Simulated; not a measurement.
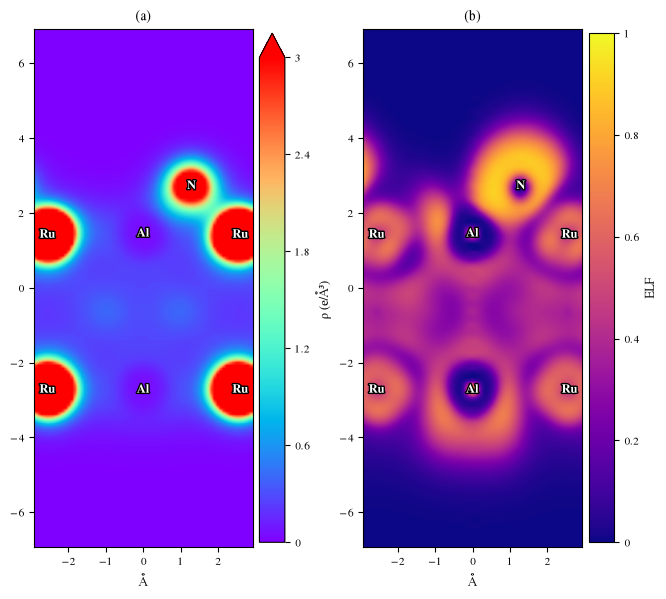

Figure 1: Al₃Ru₃N (slab). (a) valence charge density (pseudo); (b) electron localisation function on the (11̄0) plane of the calculation cell, a cut from vacuum to vacuum.

A point of a scan over the structure, not its minimum; not relaxed (largest force 1.7 eV/Å); PAW files of the earlier set (soft_1); the program warned that a starting moment wasn't kept; spin-polarised, but the moments vanished.

Method: DFT PBEsol, scalar-relativistic, plane waves, PAW.

The density is the valence pseudo-density of a PAW calculation; it isn't the true density close to the nuclei.

```
CELL_PARAMETERS angstrom
2.97633 0.00000 0.00000
0.00000 4.20916 0.00000
0.00000 0.00000 21.17311
ATOMIC_POSITIONS crystal
Al 0.00000 0.50000 0.18892
Ru 0.50000 0.00000 0.18892
Al 0.00000 0.00000 0.28673
Ru 0.50000 0.50000 0.28726
Al 0.00000 0.50000 0.38601
Ru 0.50000 0.00000 0.38450
N 0.25000 0.75000 0.44600
```

**What do the fields say about this system?**

- The section cuts through Al, Ru and N sites.
- Al–N (1.81 Å): the density is about 0.75 e/Å³ at the midpoint; the ELF peaks at about 0.85 in the valence shell of N, 0.7 Å from its nucleus, and is about 0.80 at the midpoint.
- Ru–N (1.83 Å): ρ at the midpoint is about 1.4 e/Å³; the ELF peaks at about 0.75 in the valence shell of N, 0.6 Å from its nucleus, and is about 0.40 at the midpoint.
- The density dies away to nearly zero in the vacuum.
- The features right at Ru lie inside the PAW spheres, where the map follows smoothed inner orbitals and isn't to be read closely.

**Metal or insulator at this level of theory?**

It is metallic or semimetallic at this level of theory: no gap opens.

Timing: the PBEsol single point behind this (7 atoms in its input) took 2.1 min (wall time) on one thread of Arm Neoverse V2, with a peak memory of 0.69 GiB. The command was `dft run input.yaml --threads 1 --pin off --max-ram 3072MiB --backend cpu --events-out ev --progress --plain --runs-dir out`. The host was shared with other jobs. The program was a development build.
